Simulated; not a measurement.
**Screening in RbBr (Fm-3m)**

How strongly does RbBr (Fm-3m) screen? Routes: perturbation theory, a sum over states and the RPA step of G0W0.

Program: an electronic-structure code. Level of theory: linear response on PBE, plane waves, PAW. Results are calculated unless marked as measured.

The database entry behind the starting cell differs from later determinations by our own check (about 0.5 % short), so it need not match the best structure at ambient conditions.

### 1. The structure

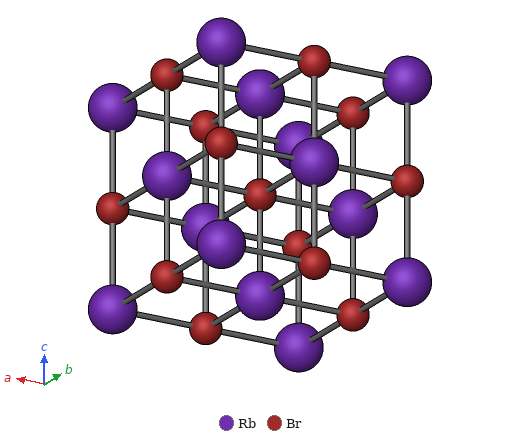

Start, viewed from a free direction; rubidium purple, bromine red. This picture shows the conventional cell, with its axes. Some periodic images of atoms are drawn too.

As a file:

```cif
data_structure
_symmetry_space_group_name_H-M 'P 1'
_symmetry_Int_Tables_number 1
_cell_length_a 4.8465
_cell_length_b 4.8465
_cell_length_c 4.8465
_cell_angle_alpha 60.000
_cell_angle_beta 60.000
_cell_angle_gamma 60.000
_cell_volume 80.50
loop_
_atom_site_label
_atom_site_type_symbol
_atom_site_fract_x
_atom_site_fract_y
_atom_site_fract_z
_atom_site_occupancy
Rb1 Rb 0.00000 0.00000 0.00000 1
Br2 Br 0.50000 0.50000 0.50000 1
```

The cell and positions come from the Crystallography Open Database and are kept as given unless a step says otherwise.

### 2. Response to a homogeneous field

ε∞ sets how strongly the crystal screens. Perturbation theory gives it with local fields and without a sum over empty bands.

This step: dielectric response by perturbation theory, PBE, plane waves, PAW; PAW set soft_1.

File input.yaml:

```yaml
crystal:
  lattice:
    - [0.0, 3.427, 3.427]
    - [3.427, 0.0, 3.427]
    - [3.427, 3.427, 0.0]
  atoms:
    - { symbol: Rb, position: [0.0, 0.0, 0.0] }
    - { symbol: Br, position: [0.5, 0.5, 0.5] }
kpoints:
  mp_grid: { grid: [6, 6, 6] }
hamiltonian:
  xc: pbe
  pseudopotentials: { kind: paw, paw: { folder: soft_1 } }
scf:
  occupations: { method: fixed }
dielectric: {}
```

Started as:

```
> dft run input.yaml --threads 24 --pin off --max-ram 82944MiB --backend cuda --events-out ev --progress --plain --runs-dir out --devices 1 --max-vram 78GiB
```

Numbers of over 12 decimals in the logs are rounded to 6 here.

The log of the run:

```text
GPUs: using 1 of 1 available (devices: 1).
Engine: dft, aarch64-unknown-linux-gnu
Pseudopotentials: kind: paw
Pseudopotential: Rb, paw, valence charge 9, recommended cutoff 420 eV (normal), soft_1/Rb.paw
Pseudopotential: Br, paw, valence charge 7, recommended cutoff 420 eV (normal), soft_1/Br.paw
Functional definition: PBE
  parameter kappa = 0.804
  parameter beta = 0.066725
  exchange = pbe_x(kappa = kappa, mu = beta*pi^2/3)
  correlation = pbe_c(beta = beta)
device memory: the entry about to start is reckoned to put 0.7 GiB on a device that reports 174.5 GiB free (of which the cap on the GPU budget leaves the run 78.0 GiB)
GPU FFT provider: cuFFT
GPU libraries: cuBLAS 13.8.1, cuFFT 12.4.0, cuSOLVER 12.3.2
GPU matrix products: emulated (plane waves: as basis.precision tells), large ones in fixed point in workspaces of 1.00 GiB
Crystal: 2 atoms, lattice volume = 80.496 Å³
Basis set: ecut = 420 eV, 1591 PW (Γ), exchange–correlation on 72×72×72 points (8 copies of the dense FFT grid, shifted against one another)
Bands: 12, of which v1, the nominal top of the filled ones, is band 8 counted from 1 (7 counted from 0)
Symmetry: 48 space group operations
k-points: 30 of 216 (irreducible under 8 space group operations, time reversal used)
Non-local potential: Rb, projectors of the file, l = 0: 3, l = 1: 2, l = 2: 2
Non-local potential: Br, projectors of the file, l = 0: 2, l = 1: 2, l = 2: 2
PAW form: soft (Blöchl's): semilocal exchange-correlation on the pseudo side does not see the compensation charge
PAW one-centre angular grid: Rb, 110 points (default); XC on 64 Gauss nodes
PAW one-centre angular grid: Br, 110 points (default); XC on 64 Gauss nodes
Initial density: superposition of atomic densities (chi_scale 0.1, normalization cell, long waves kept (reshape's long-wave potential 0.00 eV rms))
Initial wavefunctions: pseudopotential atomic-orbital guess
GPU buffer pool allocated for 46656 grid points (all kernels)
GPU transforms: local potential and band sums: pruned to the plane-wave sphere, on 36×36×36
Functional: x = pbe(κ = 0.804, μ = 0.219515), c = pbe(β = 0.066725)
SCF iter   1: F=—  HF=-6054.613738 eV  |F-HF|=—  |Δ(HF+E_count)|=         —  Δρ=2.89e-2  dr2=1.32e0  ethr=3.10e-3  ⟨swp⟩=4.9  Hψ=1952  notcnv=0  defer=53
preconditioner: auto → none  [insulator: Δε(μ)=3.322 eV  Ē_g=13.280 eV  n_scr=14 (ndim 8)  ℏωp=15.5 eV  f_vac=0.000  ε∞_Penn≈2.4]
SCF iter   2: F=—  HF=-6054.081683 eV  |F-HF|=—  |Δ(HF+E_count)|=   5.32e-1  Δρ=7.44e-3  dr2=7.22e-2  ethr=3.10e-3  ⟨swp⟩=3.0  Hψ=1000  notcnv=0  defer=49
SCF iter   3: F=—  HF=-6054.077522 eV  |F-HF|=—  |Δ(HF+E_count)|=   4.16e-3  Δρ=3.38e-3  dr2=9.97e-3  ethr=4.51e-4  ⟨swp⟩=2.0  Hψ=515  notcnv=0  defer=55
SCF iter   4: F=—  HF=-6054.083592 eV  |F-HF|=—  |Δ(HF+E_count)|=   6.07e-3  Δρ=9.29e-4  dr2=1.00e-3  ethr=6.23e-5  ⟨swp⟩=2.4  Hψ=527  notcnv=0  defer=55
SCF iter   5: F=—  HF=-6054.084530 eV  |F-HF|=—  |Δ(HF+E_count)|=   9.38e-4  Δρ=1.11e-4  dr2=1.31e-5  ethr=6.27e-6  ⟨swp⟩=3.1  Hψ=671  notcnv=0  defer=58
SCF iter   6: F=—  HF=-6054.084559 eV  |F-HF|=—  |Δ(HF+E_count)|=   2.97e-5  Δρ=1.18e-5  dr2=1.69e-7  ethr=8.21e-8  ⟨swp⟩=2.0  Hψ=653  notcnv=0  defer=55
SCF iter   7: F=—  HF=-6054.084585 eV  |F-HF|=—  |Δ(HF+E_count)|=   2.57e-5  Δρ=1.25e-6  dr2=1.80e-9  ethr=1.06e-9  ⟨swp⟩=2.5  Hψ=606  notcnv=0  defer=2
SCF iter   8: F=-6054.084585 eV  HF=-6054.084585 eV  |F-HF|=3.64e-12  |Δ(HF+E_count)|=  5.21e-10  Δρ=9.37e-8  dr2=5.49e-12  ethr=1.00e-12  ⟨swp⟩=7.0  Hψ=1774  notcnv=0
SCF 1 converged in 8 iterations: F = -6054.084585 eV  dr2 = 5.49e-12
  greatest PAW one-centre occupation: 0.973 electrons in one spin orbital (limit 2), on the Rb atom at site 0 (counted from 0), in its partial waves of l = 0
the response reads at least the filled bands of the reference SCF and the lowest empty band at each k-point, and that SCF's band table does not vouch for those bands. The notice of the band table in this run's record says why
device memory: the entry about to start is reckoned to put 0.3 GiB on a device that reports 172.1 GiB free (of which the cap on the GPU budget leaves the run 78.0 GiB)
NSCF: frozen V_eff on 1 k-points
device memory: the entry about to start is reckoned to put 0.3 GiB on a device that reports 172.1 GiB free (of which the cap on the GPU budget leaves the run 78.0 GiB)
NSCF: frozen V_eff on 1 k-points
device memory: the entry about to start is reckoned to put 0.1 GiB on a device that reports 172.1 GiB free (of which the cap on the GPU budget leaves the run 78.0 GiB)
device memory: the entry about to start is reckoned to put 4.7 GiB on a device that reports 172.1 GiB free (of which the cap on the GPU budget leaves the run 78.0 GiB)
DFPT response loops at Γ: preconditioner auto → none (the input reference at scf.mixing.eps_inf says where Resta's filter doesn't serve); β = 0.50; Broyden in place of MSR1
SCF converged after 8 iterations
Free energy (F): -6054.084585 eV
Harris-Foulkes:  -6054.084585 eV  (|F-HF|=3.64e-12)
Internal energy: -6054.084585 eV  (E = F + TS)
E sigma→0 (E₀):  -6054.084585 eV
Fermi energy:    1.245725 eV
--- Per-component energies (eV) ---
  E_band       = -106.747962
  E_kinetic    = 313.997879
  E_local      = -782.293393  (includes V_loc(G=0)·N_el)
  E_nonlocal   = 238.889061
  E_hartree    = 203.875352
  E_xc         = -322.288058
  E_vxc        = -239.746742  (∫ρ·V_xc dr)
  E_paw        = -4935.925960  (= ΣΔE_a)
  E_vpaw       = -45.345433  (= ΣTr[D̂ρ^β])
  E_aug_tail   = -0.000018  (compensation charges beyond the density's cutoff)
  E_ewald      = -770.339449
  E_smearing   = -0.000000  (= −TS)
  E_closure    = 0.000000  (closes the sum)
  Σ components = -6054.084585   (vs F -6054.084585, Δ=0.00e0)
--- Band table (eV; the first three rows and the last of 30) ---
  k-point 0: bands = [... 4 lower, -7.2437, 1.2457, 1.2457, 1.2457, 5.6104, 8.5285, 8.5285, 8.5285]
  k-point 1: bands = [... 4 lower, -7.2317, 0.9422, 1.1513, 1.1513, 6.2506, 8.3946, 8.8561, 8.8561]
  k-point 2: bands = [... 4 lower, -7.2078, 0.4609, 0.9747, 0.9747, 7.4981, 8.5513, 9.7689, 9.7689]
  k-point 29: bands = [... 4 lower, -7.2480, 0.8301, 0.8339, 0.9834, 7.5579, 9.1164, 9.2311, 10.1919]
--- Dielectric response (ions clamped): 1 representative field direction + reference, on 30 of 216 k-points (Σ response iterations 7) ---
  k mesh reduced under 8 symmetry operations, with k and −k counted as one. Each operation leaves every solved perturbation unchanged. A smaller set is not considered because the run solves the response to a homogeneous field
  ε∞ (high-frequency dielectric tensor):
        2.547096    -0.000000    -0.000000
       -0.000000     2.547096    -0.000000
        0.000000     0.000000     2.547096
  Born effective charges Z* (e; rows j = field, columns β = displacement):
    site 0:
         1.15614    0.00000   -0.00000
         0.00000    1.15614    0.00000
         0.00000   -0.00000    1.15614
    site 1:
        -1.15614   -0.00000    0.00000
         0.00000   -1.15614   -0.00000
         0.00000    0.00000   -1.15614
  Z* charge neutrality: 7.831e-5 e pre-enforcement
  k-mesh period / interband length: 29.1 Å / 1.38 Å = 21.11 at k = (0.0000, 0.0000, 0.0000), direct gap 4.365 eV — 14 or more, which is no proof of convergence
```

It took 1.9 s on 1 × NVIDIA GB200 (shared by 2 runs) with 24 threads of Arm Neoverse V2, shared host; peak memory 1.1 GiB; 6 s of CPU time.

In the SCF lines HF is the Harris–Foulkes energy and dr2 the Hartree energy of the density residual, in eV; the loop may stop once dr2 is under the threshold and the program's other checks hold. Hψ counts applications of the Hamiltonian.

One over ε∞ averages 0.39, above the quarter of exact exchange in PBE0, which should therefore fall short.

High-frequency dielectric tensor:

```
2.55 0.00 0.00
0.00 2.55 0.00
0.00 0.00 2.55
```

Born effective charge (e), principal values of the symmetric part by kind of site:

```tsv
atom	atoms with these values	low	middle	high	mean
Rb1	1	1.16	1.16	1.16	1.16
Br2	1	-1.16	-1.16	-1.16	-1.16
```

In full for Rb1:

```
1.16 0.00 0.00
0.00 1.16 0.00
0.00 0.00 1.16
```

### 3. Independent-particle spectrum

The independent-particle spectrum shows where the oscillator strength lies, before excitons and local fields.

This step: independent-particle optics on PBE, plane waves, PAW; PAW set soft_1.

Edit input.yaml of step 2 so:

```diff
@@ -15,2 +15,4 @@
   occupations: { method: fixed }
-dielectric: {}
+  n_extra_bands: 55
+output:
+  optics: { e_range: [0, 25], de: 0.1, sigma: 0.2 }
```

The log of the run:

```text
[...]
GPUs: using 1 of 1 available (devices: 1).
[...]
GPU FFT provider: cuFFT
GPU libraries: cuBLAS 13.8.1, cuFFT 12.4.0, cuSOLVER 12.3.2
[...]
Crystal: 2 atoms, lattice volume = 80.496 Å³
Basis set: ecut = 420 eV, 1591 PW (Γ)
Bands: 63, of which v1, the nominal top of the filled ones, is band 8 counted from 1 (7 counted from 0)
Symmetry: 48 space group operations
[...]
k-points: 16 of 216
[...]
GPU buffer pool allocated for 46656 grid points (all kernels)
[...]
SCF iter   1: F=—  HF=-6054.612904 eV  |F-HF|=—  |Δ(HF+E_count)|=         —  Δρ=2.87e-2  dr2=1.29e0  ethr=3.10e-3  ⟨swp⟩=5.8  Hψ=3617  notcnv=0  defer=841
[...]
SCF iter   8: F=-6054.084604 eV  HF=-6054.084604 eV  |F-HF|=7.28e-12  |Δ(HF+E_count)|=  5.55e-10  Δρ=1.26e-7  dr2=4.56e-12  ethr=1.00e-12  ⟨swp⟩=12.9  Hψ=8332  notcnv=0
SCF 1 converged in 8 iterations: F = -6054.084604 eV  dr2 = 4.56e-12
[...]
Optics k sum: 0 of 16 k-points
Optics k sum: 1 of 16 k-points
[...]
Optics k sum: 16 of 16 k-points
[...]
SCF converged after 8 iterations
Free energy (F): -6054.084604 eV
[...]
Internal energy: -6054.084604 eV  (E = F + TS)
E sigma→0 (E₀):  -6054.084604 eV
Fermi energy:    1.245729 eV
[...]
--- Band table (eV; the first three rows and the last of 16) ---
  k-point 0: bands = [... 4 lower, -7.2437, 1.2457, 1.2457, 1.2457, 5.6103, 8.5285, 8.5285, 8.5285, ... 51 higher]
  k-point 1: bands = [... 4 lower, -7.2317, 0.9422, 1.1513, 1.1513, 6.2505, 8.3946, 8.8561, 8.8561, ... 51 higher]
  k-point 2: bands = [... 4 lower, -7.2078, 0.4609, 0.9747, 0.9747, 7.4981, 8.5512, 9.7688, 9.7688, ... 51 higher]
  k-point 15: bands = [... 4 lower, -7.2480, 0.8301, 0.8339, 0.9834, 7.5578, 9.1163, 9.2310, 10.1919, ... 51 higher]
```

Wall time 2.4 s (1 × NVIDIA GB200 (shared by 2 runs) with 24 threads); peak memory 1.5 GiB.

This step gave:

```
ε∞ without local fields (xx, yy, zz)                                   : 2.819, 2.819, 2.819
electrons in the f-sum (xx, yy, zz)                                    : 15.31, 15.31, 15.31
bands in the explicit sum (the static value is completed to all bands) : 63
```

The sum gives ε∞ = 2.82 without local fields.

The ε₂, xx=yy=zz has structure finer than the step of the table below, so its rows give means over 1 eV, whole bins alone (the curve runs from 0 to 25 eV). Peaks (eV: height): 7.2: 4.50, 9.2: 4.60, 14.5: 2.50, 17.6: 2.60, 19.6: 2.02.

Independent particles, no local fields, Gaussian width 0.2 eV. Table of ε₂, xx=yy=zz by photon energy; means over each step:

```tsv
photon energy (eV)	ε₂, xx=yy=zz
3	0
4	0.0391
5	0.597
6	1.78
7	3.65
8	1.97
9	3.84
10	2.57
11	0.915
12	0.920
13	0.645
14	1.41
15	2.03
16	1.23
17	1.54
18	2.05
19	1.21
20	1.14
21	0.694
22	0.348
23	0.402
24	0.246
```

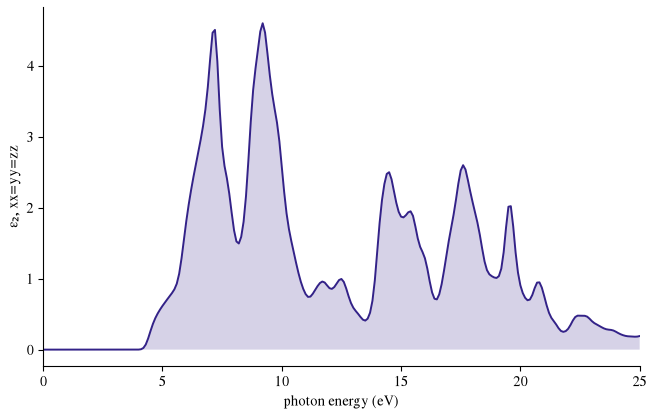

ε₂, xx=yy=zz, plotted against photon energy.

The loss function, xx=yy=zz has structure finer than the step of the table below, so its rows give means over 1 eV, whole bins alone (the curve runs from 0 to 25 eV). Peaks (eV: height): 10.9: 1.12, 16.2: 0.854, 18.8: 0.955, 21.7: 3.77, 23.3: 2.24.

Independent particles, no local fields, Gaussian width 0.2 eV. Loss function, xx=yy=zz against photon energy; means over each step:

```tsv
photon energy (eV)	loss function, xx=yy=zz
3	0
4	0.00263
5	0.0350
6	0.0708
7	0.162
8	0.246
9	0.181
10	0.411
11	0.866
12	0.533
13	0.384
14	0.174
15	0.415
16	0.670
17	0.324
18	0.498
19	0.788
20	0.912
21	1.42
22	2.33
23	2.03
24	1.77
```

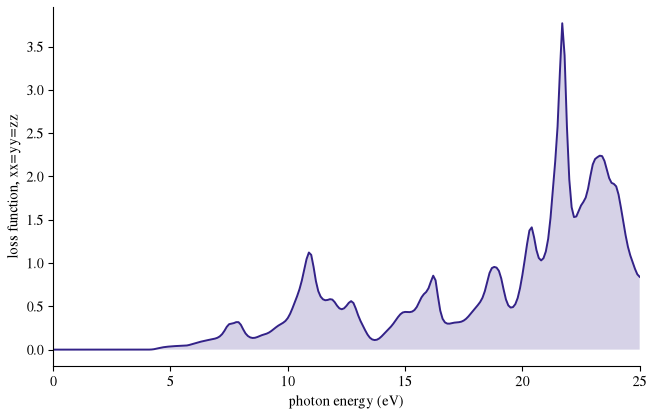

Loss function, xx=yy=zz, plotted against photon energy.

Independent particles, no local fields, Gaussian width 0.2 eV. The ε₁, xx=yy=zz by photon energy:

```tsv
photon energy (eV)	ε₁, xx=yy=zz
0	2.82
2	2.93
4	3.49
6	4.75
8	1.74
10	-0.643
12	0.910
14	2.66
16	0.397
18	-0.0685
20	-0.481
22	0.252
24	0.265
```

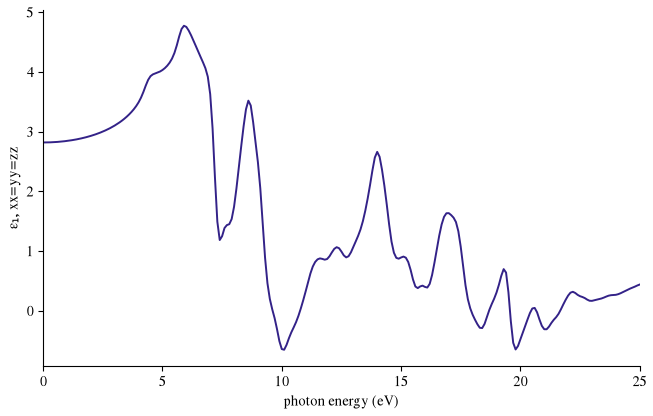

ε₁, xx=yy=zz, plotted against photon energy.

### 4. RPA screening from the G0W0 run

G0W0 replaces the xc potential by the self-energy, built once from these orbitals. Only a window of levels is corrected, while the sums run over the empty bands that the input names. This step takes PAW set soft_1 files.

This step: G0W0 on PBE, plane waves, PAW; PAW set soft_1.

input.yaml, the sections that differ from step 3:

```yaml
kpoints:
  mp_grid: { grid: [4, 4, 4] }
scf:
  occupations: { method: fixed }
gw:
  n_empty_bands: 516
  ecut_chi: 200.0
  qp_bands: [v2, c2]
  qp_kpoints: band_edges
  screening: { model: contour_deformation }
# crystal, hamiltonian: as in step 3
# output: removed
```

The log of the run:

```text
GPUs: using 1 of 1 available (devices: 1).
[...]
GPU FFT provider: cuFFT
GPU libraries: cuBLAS 13.8.1, cuFFT 12.4.0, cuSOLVER 12.3.2
[...]
Crystal: 2 atoms, lattice volume = 80.496 Å³
Basis set: ecut = 420 eV, 1591 PW (Γ)
Bands: 12, of which v1, the nominal top of the filled ones, is band 8 counted from 1 (7 counted from 0)
Symmetry: 48 space group operations
[...]
k-points: 8 of 64
[...]
1    10      8.3956    -3.8680    -3.1965    -7.8106  0.8509     9.1473     9.1416  root
[...]
7     7      0.8994   -18.8953     1.9476   -14.8662  0.8017    -1.2486    -1.1822  root
     7     8      0.8994   -18.8953     1.9476   -14.8662  0.8017    -1.2486    -1.1822  root
     7     9      8.3289    -3.9026    -3.1730    -7.7698  0.8501     9.0282     9.0232  root
     7    10      8.3289    -3.9026    -3.1730    -7.7698  0.8501     9.0282     9.0232  root
[key lines of the parts left out:]
SCF converged after 7 iterations
Free energy (F): -6054.084361 eV
Fermi energy:    1.246185 eV
```

Run time: 4.9 s. Hardware: 1 × NVIDIA GB200 (shared by 2 runs) with 24 threads; peak memory 1.8 GiB; 12 s of CPU time.

Numbers from this step:

```
bands summed                                 : 524
RPA ε∞ on this mesh (eigenvalues)            : 2.358, 2.358, 2.358
plane waves in the screening matrix          : 531
G0W0 gap on the mesh                         : 6.906 eV
k of the valence top                         : 0, 0, 0
k of the conduction bottom                   : 0, 0, 0
starting gap on the mesh                     : 4.364 eV
least direct G0W0 gap on the computed points : 6.906 eV
```

The gap on the mesh goes from 4.36 eV to 6.91 eV, a correction of +2.54 eV. Between the two edge states, bare exchange in place of the xc potential would open the gap by 7.42 eV, and correlation takes back 4.88 eV.

Mean over the mesh in bins of 0.25 1/Å. Static inverse dielectric function, diagonal against length of q+G:

```tsv
length of q+G (Å⁻¹)	static inverse dielectric function, diagonal
0.42	0.458
1.29	0.619
2.00	0.761
2.76	0.859
3.51	0.914
4.26	0.948
5.01	0.969
5.75	0.981
6.50	0.990
7.18	0.994
```

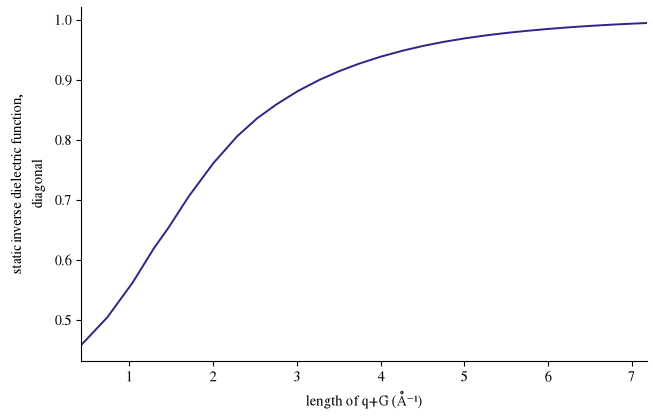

Static inverse dielectric function, diagonal, plotted against length of q+G.

### 5. The values together

Times are wall times on 1 × NVIDIA GB200 (shared by 2 runs) with 24 threads of Arm Neoverse V2, shared host, good to a factor of about two.

```tsv
method	mesh	ε∞, low	middle	high	mean	time
perturbation theory (local fields and xc kernel)	6×6×6	2.55	2.55	2.55	2.55	1.9 s
sum over states (no local fields)	6×6×6	2.82	2.82	2.82	2.82	2.4 s
RPA with local fields, on the GW mesh	4×4×4	2.36	2.36	2.36	2.36	4.9 s
```

### 6. What came out

```json
{
 "perturbation theory (local fields and xc kernel)": "2.55, 2.55, 2.55",
 "sum over states (no local fields)": "2.82, 2.82, 2.82",
 "RPA with local fields, on the GW mesh": "2.36, 2.36, 2.36"
}
```

**Reading.** Mean Born effective charge: Rb1 1.16, Br2 -1.16 e. Distinct peaks of the ε₂, xx=yy=zz stand at 7.2, 9.2, 14.5, 17.6 and 19.6 eV; the one at 9.2 eV is strongest. Distinct peaks of the loss function, xx=yy=zz stand at 10.9, 16.2, 18.8, 21.7 and 23.3 eV; the one at 21.7 eV is strongest. The sum without local fields gives 2.82 in the mean against 2.55 by perturbation theory; local fields lower ε∞ and the xc kernel gives part of it back, though the sum also carries the error of its own mesh. The RPA values on the 4×4×4 mesh average 0.93 times those of perturbation theory (means 2.36 and 2.55). Without the xc kernel RPA should lie a little lower, as the mean does. PBE usually puts the gap too low, which tends to raise ε∞. Ions are clamped, so the lattice part of the static constant is not in these numbers.

[Paths, hosts, dates, memory and timing lines, banners, echoed tables and standing remarks are left out of the program output.]

[Logs are printed without paths, hosts, clocks, repeated set-up lines and the standing remarks that a program may print on its own settings, such as how far it seeks lower states.]

[Runs of the session that timed out or met a known fault of the program may be left out.]

[Cells called generated may have been cut or substituted from an entry of the Crystallography Open Database or the Materials Project.]

[Hosts, paths, dates, database ids (printed as entryN), source tags and the programs' standing remarks are cut or masked in the printed files.]
